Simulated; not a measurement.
**Ge3 (charge +1): single-point calculation**

Ge3, charge +1, multiplicity 2, computed with UKS PBE0-D4/def2-SVP.

The geometry comes from this level: PBE0-D4/def2-TZVP.

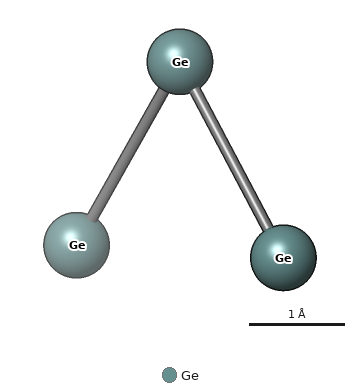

Fig. 1: The structure as given in the input (ball-and-stick view, seen at a tilt). Sticks mark near contacts. Bond lengths as drawn: Ge–Ge 2.40 Å.

## Summary

```json
{"quantity": "outcome", "value": "converged"}
{"quantity": "total energy", "value": "−169503.3527 eV"}
{"quantity": "mean-field energy", "value": "−169503.2426 eV"}
{"quantity": "dispersion energy", "value": "−0.1101 eV"}
{"quantity": "⟨S²⟩", "value": "1.298"}
{"quantity": "SCF solution under orbital rotations", "value": "stable"}
{"quantity": "HOMO (either spin)", "value": "−11.88 eV"}
{"quantity": "LUMO (either spin)", "value": "−9.56 eV"}
{"quantity": "hardware", "value": "4 threads of Arm Neoverse V1, 23 GiB of memory available, shared host"}
{"quantity": "wall time", "value": "13 s (CPU time 49 s)"}
{"quantity": "peak memory", "value": "0.42 GiB"}
```

## Remarks

⟨S²⟩ is 1.30 against 0.75 for a pure state: the solution is spin-contaminated.

## The input
```yaml
crystal:
  periodic: [false, false, false]
  atoms:
    - {symbol: Ge, position_ang: [1.317001, -0.031576, 0.226730]}
    - {symbol: Ge, position_ang: [-0.861847, 0.427544, 1.126105]}
    - {symbol: Ge, position_ang: [-0.455154, -0.395968, -1.352824]}
basis:
  gaussian: {orbitals: def2-SVP, initial_orbitals: start.molden}
total_charge: 1
magnetization: {spin_polarized: true, initial_magnetization: 1}
hamiltonian: {xc: pbe0, dispersion: d4}
output: {orbitals: {seedname: orbitals}}
```

Launched with:
```bash
dft run in.yaml --threads 4 --pin off --events-out ev --progress --plain --max-ram 3916MiB
```

## What the program printed
```
Functional definition: PBE0
  name "PBE0"
  cite "Adamo & Barone, J. Chem. Phys. 110, 6158 (1999) doi:10.1063/1.478522"
  cite "Perdew, Burke & Ernzerhof, Phys. Rev. Lett. 77, 3865 (1996) doi:10.1103/PhysRevLett.77.3865"
  parent pbe
  parameter a = 0.25
  parameter kappa = 0.804
  parameter beta = 0.06672455060314922
  exchange = (1 - a)*pbe_x(kappa = kappa, mu = beta*pi^2/3) + a*exact_x
  correlation = pbe_c(beta = beta)
941 factors; integrals over basis functions are off by at most 6.1e-4 eV
mean field evaluation 1: about -169503.2197 eV, gradient 2.8e0 eV
mean field evaluation 2: about -169503.2395 eV, gradient 2.3e-2 eV
mean field evaluation 4: about -169503.2426 eV, gradient 2.0e-4 eV
mean field evaluation 8: about -169501.8346 eV, gradient 1.3e1 eV
mean field evaluation 16: about -169503.0592 eV, gradient 3.8e-1 eV
mean field evaluation 32: about -169503.2424 eV, gradient 3.9e-2 eV
mean field evaluation 64: about -169503.2424 eV, gradient 4.1e-2 eV
mean field evaluation 96: about -169502.8946 eV, gradient 1.3e0 eV
mean field -169503.24255165 eV, -6229.1292703487 hartree, gradient 8.6e-6 eV, S^2 1.297746; 12 other end points of the search recorded, 0 dependent functions left out
reference -169503.24257183 eV, -6229.1292710903 hartree; 48, 47 occupied and 48, 49 virtual orbitals, 941 factors
Total energy: -169503.35271618 eV, -6229.1333188207 hartree
```

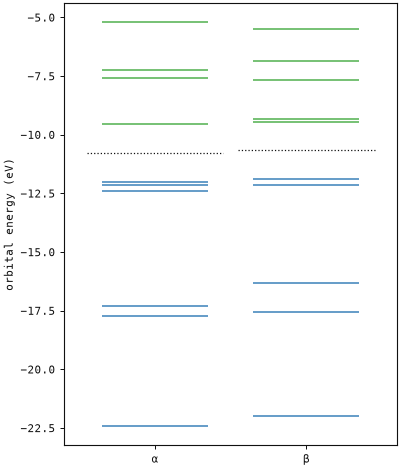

Fig. 2: Orbital energies near the frontier for α and β spins; the dotted line parts filled from empty levels, and levels within 0.02 eV of each other stand side by side. α: highest filled −12.03 eV, lowest empty −9.56 eV, 2.47 eV apart; β: highest filled −11.88 eV, lowest empty −9.46 eV, 2.42 eV apart.
